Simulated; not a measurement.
## CH8BNSi: molecular dynamics (part 1 of 3)

- system: CH8BNSi, SMILES BCN[SiH3]
- method: RKS revPBE-d3bjatm/6-31G*

The geometry comes from this level: PBE0-D4/def2-TZVP. Figures and captions count atoms from 1; the log counts them from 0 in places.

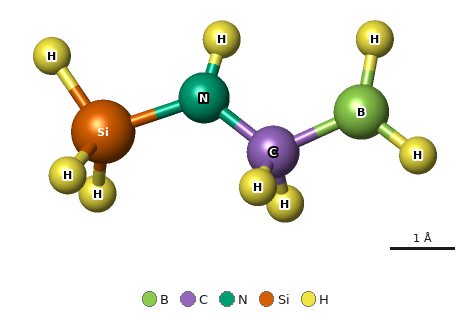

*The structure as given in the input (ball-and-stick view, seen at a tilt).*

The input
```yaml
crystal:
  periodic: [false, false, false]
  atoms:
    - {symbol: B, position_ang: [-1.975172, 0.710161, 0.637604]}
    - {symbol: C, position_ang: [-0.774263, 0.296206, -0.241155]}
    - {symbol: N, position_ang: [0.448339, -0.095918, 0.416934]}
    - {symbol: Si, position_ang: [1.856084, -0.644130, -0.390345]}
    - {symbol: H, position_ang: [-2.971536, 1.099405, 0.102467]}
    - {symbol: H, position_ang: [-1.944642, 0.619679, 1.833398]}
    - {symbol: H, position_ang: [-0.596402, 1.105909, -0.969051]}
    - {symbol: H, position_ang: [-1.196499, -0.512470, -0.877437]}
    - {symbol: H, position_ang: [0.363395, -0.225765, 1.410589]}
    - {symbol: H, position_ang: [2.888498, -0.898330, 0.647296]}
    - {symbol: H, position_ang: [1.641676, -1.894027, -1.180472]}
    - {symbol: H, position_ang: [2.337423, 0.384080, -1.355730]}
basis:
  gaussian: {orbitals: "6-31G*"}
hamiltonian: {xc: {name: revPBE}, dispersion: d3bjatm}
md: {timestep: 1 fs, n_steps: 30, ensemble: nvt_nose_hoover, temperature: 300, initial_velocities: maxwell_boltzmann, seed: 726}
```

Machine: 2 threads of Intel Xeon, 15 GiB of memory available, shared host.

Launched with:
```bash
dft run in.yaml --threads 2 --pin off --events-out ev --progress --plain --max-ram 4352MiB
```

Log
```
Functional definition: revPBE
  name "revPBE"
  cite "Zhang & Yang, Phys. Rev. Lett. 80, 890 (1998) doi:10.1103/PhysRevLett.80.890"
  cite "Perdew, Burke & Ernzerhof, Phys. Rev. Lett. 77, 3865 (1996) doi:10.1103/PhysRevLett.77.3865"
  parameter kappa = 1.245
  parameter beta = 0.06672455060314922
  exchange = pbe_x(kappa = kappa, mu = beta*pi^2/3)
  correlation = pbe_c(beta = beta)
1054 factors; their error is unknown
mean field evaluation 1: about -11199.5600 eV, gradient 5.9e1 eV
mean field evaluation 2: about -11143.2675 eV, gradient 1.3e2 eV
mean field evaluation 4: about -11206.9432 eV, gradient 1.2e1 eV
mean field evaluation 8: about -11207.3082 eV, gradient 3.1e-1 eV
mean field evaluation 16: about -11207.2243 eV, gradient 1.6e-4 eV
mean field -11207.22425114 eV, -411.8578946999 hartree, gradient 2.4e-5 eV, S^2 0.000000; 0 other end points of the search recorded, 0 dependent functions left out
the calculation of the forces begins
reference -11207.22429661 eV, -411.8578963708 hartree; 20, 20 occupied and 60, 60 virtual orbitals, 1054 factors
md step     0: t =     0.00 fs  T =   300.0 K  F+E_penalty+E_count = -11207.79532732 eV  E_kin = 0.387780 eV  conserved = -11207.40754732 eV  (27 SCF iters)
these checks for a lower state are left out or cut short: starts, cluster_reference, orbital_swaps, neighbouring_geometries, increment
1054 factors; their error is unknown
mean field -11207.21859708 eV, -411.8576869172 hartree, gradient 2.0e-5 eV, S^2 0.000000; 0 other end points of the search recorded, 0 dependent functions left out
the calculation of the forces begins
reference -11207.21864249 eV, -411.8576885860 hartree; 20, 20 occupied and 60, 60 virtual orbitals, 1054 factors
md step     1: t =     1.00 fs  T =   294.8 K  F+E_penalty+E_count = -11207.78840338 eV  E_kin = 0.381066 eV  conserved = -11207.40733733 eV  (29 SCF iters, 3 dispersion substeps)
[... from here on the SCF iterations and repeated set-up lines of each step are left out, up to the last step ...]
md step     2: t =     2.00 fs  T =   256.5 K  F+E_penalty+E_count = -11207.73713582 eV  E_kin = 0.331534 eV  conserved = -11207.40560377 eV  (29 SCF iters, 3 dispersion substeps)
md step     3: t =     3.00 fs  T =   203.9 K  F+E_penalty+E_count = -11207.66720744 eV  E_kin = 0.263610 eV  conserved = -11207.40361043 eV  (29 SCF iters, 3 dispersion substeps)
md step     4: t =     4.00 fs  T =   160.3 K  F+E_penalty+E_count = -11207.60946641 eV  E_kin = 0.207166 eV  conserved = -11207.40233602 eV  (29 SCF iters, 3 dispersion substeps)
md step     5: t =     5.00 fs  T =   140.3 K  F+E_penalty+E_count = -11207.58369142 eV  E_kin = 0.181301 eV  conserved = -11207.40246316 eV  (29 SCF iters, 3 dispersion substeps)
md step     6: t =     6.00 fs  T =   142.5 K  F+E_penalty+E_count = -11207.58798672 eV  E_kin = 0.184204 eV  conserved = -11207.40390981 eV  (29 SCF iters, 3 dispersion substeps)
md step     7: t =     7.00 fs  T =   151.6 K  F+E_penalty+E_count = -11207.60109492 eV  E_kin = 0.195967 eV  conserved = -11207.40533083 eV  (29 SCF iters, 3 dispersion substeps)
md step     8: t =     8.00 fs  T =   153.9 K  F+E_penalty+E_count = -11207.60352305 eV  E_kin = 0.198872 eV  conserved = -11207.40495363 eV  (29 SCF iters, 3 dispersion substeps)
md step     9: t =     9.00 fs  T =   153.9 K  F+E_penalty+E_count = -11207.60191164 eV  E_kin = 0.198937 eV  conserved = -11207.40339621 eV  (29 SCF iters, 3 dispersion substeps)
md step    10: t =    10.00 fs  T =   166.3 K  F+E_penalty+E_count = -11207.61802867 eV  E_kin = 0.214984 eV  conserved = -11207.40361051 eV  (29 SCF iters, 3 dispersion substeps)
md step    11: t =    11.00 fs  T =   189.0 K  F+E_penalty+E_count = -11207.64897975 eV  E_kin = 0.244266 eV  conserved = -11207.40545964 eV  (29 SCF iters, 3 dispersion substeps)
md step    12: t =    12.00 fs  T =   204.0 K  F+E_penalty+E_count = -11207.66885754 eV  E_kin = 0.263743 eV  conserved = -11207.40607911 eV  (29 SCF iters, 3 dispersion substeps)
md step    13: t =    13.00 fs  T =   203.9 K  F+E_penalty+E_count = -11207.66743557 eV  E_kin = 0.263554 eV  conserved = -11207.40509072 eV  (29 SCF iters, 3 dispersion substeps)
md step    14: t =    14.00 fs  T =   197.6 K  F+E_penalty+E_count = -11207.65799393 eV  E_kin = 0.255357 eV  conserved = -11207.40410337 eV  (29 SCF iters, 3 dispersion substeps)
md step    15: t =    15.00 fs  T =   195.7 K  F+E_penalty+E_count = -11207.65524889 eV  E_kin = 0.252942 eV  conserved = -11207.40404254 eV  (29 SCF iters, 3 dispersion substeps)
md step    16: t =    16.00 fs  T =   199.2 K  F+E_penalty+E_count = -11207.66022636 eV  E_kin = 0.257473 eV  conserved = -11207.40477880 eV  (29 SCF iters, 3 dispersion substeps)
md step    17: t =    17.00 fs  T =   199.3 K  F+E_penalty+E_count = -11207.66112903 eV  E_kin = 0.257679 eV  conserved = -11207.40578486 eV  (29 SCF iters, 3 dispersion substeps)
md step    18: t =    18.00 fs  T =   184.5 K  F+E_penalty+E_count = -11207.64212959 eV  E_kin = 0.238467 eV  conserved = -11207.40631213 eV  (30 SCF iters, 3 dispersion substeps)
md step    19: t =    19.00 fs  T =   150.2 K  F+E_penalty+E_count = -11207.59647963 eV  E_kin = 0.194133 eV  conserved = -11207.40528842 eV  (30 SCF iters, 3 dispersion substeps)
md step    20: t =    20.00 fs  T =   110.7 K  F+E_penalty+E_count = -11207.54243856 eV  E_kin = 0.143077 eV  conserved = -11207.40254851 eV  (29 SCF iters, 3 dispersion substeps)
md step    21: t =    21.00 fs  T =    95.8 K  F+E_penalty+E_count = -11207.52146834 eV  E_kin = 0.123776 eV  conserved = -11207.40109054 eV  (29 SCF iters, 3 dispersion substeps)
md step    22: t =    22.00 fs  T =   119.3 K  F+E_penalty+E_count = -11207.55400355 eV  E_kin = 0.154272 eV  conserved = -11207.40336918 eV  (30 SCF iters, 3 dispersion substeps)
md step    23: t =    23.00 fs  T =   158.5 K  F+E_penalty+E_count = -11207.60733909 eV  E_kin = 0.204928 eV  conserved = -11207.40638021 eV  (29 SCF iters, 3 dispersion substeps)
md step    24: t =    24.00 fs  T =   180.5 K  F+E_penalty+E_count = -11207.63592635 eV  E_kin = 0.233262 eV  conserved = -11207.40705846 eV  (30 SCF iters, 3 dispersion substeps)
md step    25: t =    25.00 fs  T =   175.0 K  F+E_penalty+E_count = -11207.62705770 eV  E_kin = 0.226199 eV  conserved = -11207.40571875 eV  (29 SCF iters, 3 dispersion substeps)
md step    26: t =    26.00 fs  T =   156.1 K  F+E_penalty+E_count = -11207.60013493 eV  E_kin = 0.201724 eV  conserved = -11207.40372398 eV  (29 SCF iters, 3 dispersion substeps)
md step    27: t =    27.00 fs  T =   146.4 K  F+E_penalty+E_count = -11207.58581395 eV  E_kin = 0.189205 eV  conserved = -11207.40235520 eV  (29 SCF iters, 3 dispersion substeps)
md step    28: t =    28.00 fs  T =   161.0 K  F+E_penalty+E_count = -11207.60464800 eV  E_kin = 0.208067 eV  conserved = -11207.40278945 eV  (29 SCF iters, 3 dispersion substeps)
md step    29: t =    29.00 fs  T =   194.0 K  F+E_penalty+E_count = -11207.64921248 eV  E_kin = 0.250822 eV  conserved = -11207.40515515 eV  (28 SCF iters, 3 dispersion substeps)
these checks for a lower state are left out or cut short: starts, cluster_reference, orbital_swaps, neighbouring_geometries, increment
1054 factors; their error is unknown
mean field -11207.10552493 eV, -411.8535315921 hartree, gradient 2.5e-5 eV, S^2 0.000000; 0 other end points of the search recorded, 0 dependent functions left out
the calculation of the forces begins
reference -11207.10557022 eV, -411.8535332567 hartree; 20, 20 occupied and 60, 60 virtual orbitals, 1054 factors
1054 factors; their error is unknown
mean field evaluation 256: about -11206.8415 eV, gradient 1.1e1 eV
mean field -11207.10552493 eV, -411.8535315920 hartree, gradient 3.5e-5 eV, S^2 0.000000; 1 other end points of the search recorded, 0 dependent functions left out
the calculation of the forces begins
reference -11207.10557022 eV, -411.8535332567 hartree; 20, 20 occupied and 60, 60 virtual orbitals, 1054 factors
md step    30: t =    30.00 fs  T =   219.6 K  F+E_penalty+E_count = -11207.68385901 eV  E_kin = 0.283821 eV  conserved = -11207.40747089 eV  (29 SCF iters, 3 dispersion substeps)
```

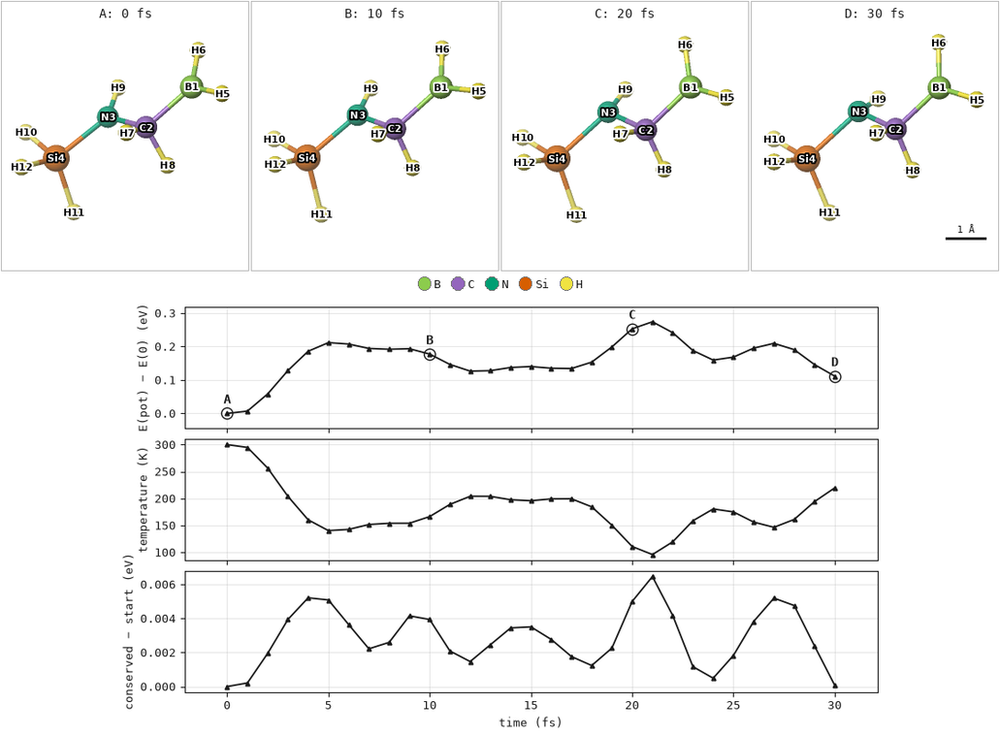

*Frames of the molecular dynamics (ball-and-stick, seen at a tilt) above the curves, on which the letters mark them.*

The trajectory kept here has 31 frames over 30 fs. The temperature starts at 300 K, ranges from 96 to 300 K and averages 165 K over the second half. The potential energy ends 0.111 eV above its first value. The conserved quantity stays within 0.0065 eV. After an unweighted best fit of the last frame on the first, the root-mean-square displacement is 0.24 Å, and H6 has moved furthest (0.51 Å).

```
Total energy: -11207.68390431 eV, -411.8747866424 hartree
Atom 0 at    -1.932330     0.737911     0.582613 Å, force    -0.947611     0.276255     0.403668 eV/Å
Atom 1 at    -0.743226     0.225125    -0.255172 Å, force    -0.226811    -0.246140     0.012346 eV/Å
Atom 2 at     0.443272    -0.067924     0.558239 Å, force     1.029653    -0.102083    -0.923809 eV/Å
Atom 3 at     1.835195    -0.631978    -0.417338 Å, force    -0.944822     0.225519     0.682297 eV/Å
Atom 4 at    -3.027699     0.849513     0.076953 Å, force     0.059791     0.036371    -0.075548 eV/Å
Atom 5 at    -1.836820     1.063189     1.757260 Å, force     0.133881    -0.143593    -0.305390 eV/Å
Atom 6 at    -0.581466     1.078266    -0.961600 Å, force     0.304570     0.064918     0.167531 eV/Å
Atom 7 at    -1.054959    -0.585618    -0.971042 Å, force     0.024024     0.049537     0.220572 eV/Å
Atom 8 at     0.208960    -0.663911     1.350510 Å, force    -0.052212    -0.031010     0.140708 eV/Å
Atom 9 at     2.942902    -0.976789     0.493757 Å, force     0.329276    -0.273381     0.237686 eV/Å
Atom 10 at     1.439123    -1.753083    -1.322527 Å, force     0.130588    -0.309194    -0.167479 eV/Å
Atom 11 at     2.255010     0.488703    -1.266957 Å, force     0.159673     0.452801    -0.392583 eV/Å
Dipole moment:    -0.059317    -0.173867    -0.055622 e Å
```

Trajectory as extended XYZ (Å, eV, eV/Å), 31 frames, from step=0 to step=30
```
12
Properties=species:S:1:pos:R:3:forces:R:3 step=0 time_fs=0.0 energy=-11207.79533 temperature=300.0
B    -1.9752    0.7102    0.6376   -0.1694   0.0761   0.0959
C    -0.7743    0.2962   -0.2412   -0.0615   0.0277   0.0260
N     0.4483   -0.0959    0.4169   -0.0646   0.1841   0.0911
Si    1.8561   -0.6441   -0.3903    0.3057  -0.1457  -0.2319
H    -2.9715    1.0994    0.1025   -0.2256   0.0807  -0.1087
H    -1.9446    0.6197    1.8334   -0.0087  -0.0210   0.2526
H    -0.5964    1.1059   -0.9691    0.0710   0.2595  -0.2588
H    -1.1965   -0.5125   -0.8774   -0.1437  -0.2586  -0.2269
H     0.3634   -0.2258    1.4106   -0.0431  -0.0712   0.5441
H     2.8885   -0.8983    0.6473    0.1970  -0.0502   0.1883
H     1.6417   -1.8940   -1.1805    0.0203  -0.2530  -0.1778
H     2.3374    0.3841   -1.3557    0.1228   0.1716  -0.1940
12
Properties=species:S:1:pos:R:3:forces:R:3 step=1 time_fs=1.0 energy=-11207.78840 temperature=294.8
B    -1.9734    0.7136    0.6319   -0.0749  -0.0989   0.4537
C    -0.7677    0.2925   -0.2405   -0.3181   0.3316  -0.7031
N     0.4511   -0.0970    0.4199   -0.1650   0.2949   0.1534
Si    1.8508   -0.6430   -0.3888    0.8601  -0.0298  -0.4778
H    -2.9881    1.0865    0.1315   -0.2577   0.1214  -0.2638
H    -1.9374    0.6262    1.8365    0.0376   0.0175   0.0804
H    -0.6169    1.1225   -0.9944    0.1272  -0.3003   0.2976
H    -1.1782   -0.5271   -0.8877   -0.0853  -0.0151  -0.0493
H     0.3609   -0.2368    1.4118   -0.0586  -0.0521   0.5503
H     2.9093   -0.9179    0.6415   -0.0355   0.0379   0.0137
H     1.6509   -1.8908   -1.1921   -0.0232  -0.1980  -0.1394
H     2.3323    0.4075   -1.3678   -0.0066  -0.1090   0.0842
12
Properties=species:S:1:pos:R:3:forces:R:3 step=2 time_fs=2.0 energy=-11207.73714 temperature=256.5
B    -1.9717    0.7169    0.6266   -0.0664  -0.2314   0.7399
C    -0.7613    0.2891   -0.2405   -0.6081   0.4843  -1.2798
N     0.4537   -0.0979    0.4231   -0.2822   0.3622   0.4456
Si    1.8459   -0.6420   -0.3874    1.3693   0.0137  -0.7111
H    -3.0071    1.0748    0.1580   -0.1978   0.1248  -0.3594
H    -1.9297    0.6330    1.8404    0.0792   0.0547  -0.0935
H    -0.6363    1.1361   -1.0168    0.2206  -0.7048   0.7157
H    -1.1607   -0.5418   -0.8985   -0.0316   0.2299   0.1299
H     0.3578   -0.2483    1.4184   -0.0513  -0.0001   0.3142
H     2.9297   -0.9371    0.6358   -0.2570   0.1260  -0.1430
H     1.6599   -1.8895   -1.2050   -0.0616  -0.1107  -0.0780
H     2.3271    0.4300   -1.3791   -0.1129  -0.3487   0.3194
12
Properties=species:S:1:pos:R:3:forces:R:3 step=3 time_fs=3.0 energy=-11207.66721 temperature=203.9
B    -1.9701    0.7200    0.6219   -0.1458  -0.3219   0.9227
C    -0.7555    0.2861   -0.2415   -0.8866   0.5054  -1.6132
N     0.4561   -0.0985    0.4265   -0.3981   0.3951   0.8344
Si    1.8414   -0.6409   -0.3862    1.7818  -0.0093  -0.9164
H    -3.0280    1.0643    0.1811   -0.0461   0.0964  -0.3997
H    -1.9213    0.6402    1.8434    0.1130   0.0873  -0.2313
H    -0.6535    1.1431   -1.0324    0.3382  -0.9059   0.9467
H    -1.1435   -0.5544   -0.9080   -0.0087   0.4114   0.2665
H     0.3542   -0.2598    1.4279   -0.0305   0.0685  -0.0363
H     2.9477   -0.9551    0.6288   -0.4359   0.2038  -0.2565
H     1.6683   -1.8893   -1.2186   -0.0962  -0.0090  -0.0046
H     2.3208    0.4490   -1.3874   -0.1851  -0.5219   0.4877
12
Properties=species:S:1:pos:R:3:forces:R:3 step=4 time_fs=4.0 energy=-11207.60947 temperature=160.3
B    -1.9686    0.7229    0.6181   -0.2804  -0.3833   0.9996
C    -0.7504    0.2835   -0.2438   -1.1174   0.4360  -1.6756
N     0.4583   -0.0988    0.4305   -0.4904   0.4137   1.1514
Si    1.8375   -0.6398   -0.3853    2.0659  -0.0780  -1.0803
H    -3.0494    1.0547    0.2003    0.1628   0.0519  -0.4025
H    -1.9118    0.6483    1.8442    0.1368   0.1134  -0.3097
H    -0.6674    1.1413   -1.0390    0.4635  -0.9050   0.9871
H    -1.1264   -0.5630   -0.9150   -0.0276   0.4904   0.3335
H     0.3504   -0.2707    1.4371   -0.0121   0.1279  -0.3382
H     2.9615   -0.9711    0.6193   -0.5531   0.2637  -0.3149
H     1.6759   -1.8891   -1.2324   -0.1279   0.0885   0.0686
H     2.3128    0.4631   -1.3909   -0.2201  -0.6191   0.5811
12
Properties=species:S:1:pos:R:3:forces:R:3 step=5 time_fs=5.0 energy=-11207.58369 temperature=140.3
B    -1.9674    0.7254    0.6151   -0.4205  -0.4304   0.9828
C    -0.7461    0.2812   -0.2474   -1.2788   0.2943  -1.4574
N     0.4601   -0.0989    0.4353   -0.5428   0.4366   1.2769
Si    1.8344   -0.6388   -0.3849    2.2043  -0.1711  -1.1907
H    -3.0692    1.0456    0.2157    0.3767   0.0088  -0.3878
H    -1.9010    0.6575    1.8420    0.1499   0.1325  -0.3186
H    -0.6770    1.1309   -1.0361    0.5839  -0.7067   0.8375
H    -1.1096   -0.5669   -0.9187   -0.0883   0.4514   0.3195
H     0.3464   -0.2803    1.4430   -0.0095   0.1557  -0.4765
H     2.9700   -0.9846    0.6067   -0.5990   0.3007  -0.3153
H     1.6821   -1.8881   -1.2454   -0.1572   0.1665   0.1306
H     2.3026    0.4713   -1.3889   -0.2187  -0.6383   0.5990
12
Properties=species:S:1:pos:R:3:forces:R:3 step=6 time_fs=6.0 energy=-11207.58799 temperature=142.5
B    -1.9665    0.7275    0.6130   -0.5200  -0.4727   0.8880
C    -0.7429    0.2792   -0.2522   -1.3613   0.0740  -0.9583
N     0.4616   -0.0986    0.4410   -0.5504   0.4742   1.1636
Si    1.8320   -0.6378   -0.3848    2.1904  -0.2744  -1.2377
H    -3.0854    1.0366    0.2274    0.5471  -0.0204  -0.3704
H    -1.8888    0.6679    1.8368    0.1529   0.1445  -0.2586
H    -0.6809    1.1137   -1.0251    0.6903  -0.3119   0.4973
H    -1.0936   -0.5665   -0.9195   -0.1831   0.2993   0.2252
H     0.3423   -0.2884    1.4444   -0.0296   0.1395  -0.4062
H     2.9728   -0.9952    0.5912   -0.5700   0.3118  -0.2586
H     1.6869   -1.8855   -1.2572   -0.1841   0.2145   0.1734
H     2.2904    0.4733   -1.3812   -0.1822  -0.5784   0.5422
12
Properties=species:S:1:pos:R:3:forces:R:3 step=7 time_fs=7.0 energy=-11207.60109 temperature=151.6
B    -1.9661    0.7291    0.6118   -0.5479  -0.5115   0.7323
C    -0.7408    0.2773   -0.2577   -1.3663  -0.2242  -0.2228
N     0.4626   -0.0981    0.4474   -0.5200   0.5265   0.8350
Si    1.8303   -0.6369   -0.3851    2.0266  -0.3831  -1.2150
H    -3.0964    1.0274    0.2355    0.6409  -0.0303  -0.3583
H    -1.8751    0.6797    1.8291    0.1474   0.1503  -0.1404
H    -0.6783    1.0936   -1.0094    0.7745   0.2457  -0.0024
H    -1.0793   -0.5633   -0.9180   -0.2960   0.0628   0.0661
H     0.3380   -0.2953    1.4419   -0.0716   0.0794  -0.1504
H     2.9701   -1.0029    0.5732   -0.4666   0.2954  -0.1485
H     1.6899   -1.8808   -1.2674   -0.2084   0.2272   0.1924
H     2.2764    0.4698   -1.3683   -0.1126  -0.4383   0.4120
12
Properties=species:S:1:pos:R:3:forces:R:3 step=8 time_fs=8.0 energy=-11207.60352 temperature=153.9
B    -1.9662    0.7304    0.6111   -0.4882  -0.5425   0.5384
C    -0.7398    0.2751   -0.2635   -1.3057  -0.5306   0.5914
N     0.4634   -0.0971    0.4545   -0.4694   0.5789   0.3895
Si    1.8294   -0.6361   -0.3859    1.7271  -0.4976  -1.1212
H    -3.1012    1.0179    0.2402    0.6414  -0.0212  -0.3546
H    -1.8600    0.6930    1.8200    0.1349   0.1512   0.0138
H    -0.6682    1.0758   -0.9938    0.8241   0.8334  -0.5388
H    -1.0679   -0.5594   -0.9159   -0.4017  -0.1985  -0.1223
H     0.3330   -0.3013    1.4379   -0.1243  -0.0088   0.1969
H     2.9629   -1.0077    0.5537   -0.2951   0.2520   0.0078
H     1.6909   -1.8740   -1.2757   -0.2294   0.2039   0.1860
H     2.2613    0.4621   -1.3514   -0.0136  -0.2203   0.2132
```

Time and hardware: the run behind this (12 atoms in its input) needed 23 s (wall time) on 2 threads of Intel Xeon 6975P-C. The machine was shared, so the time is rough. The program was a development build.
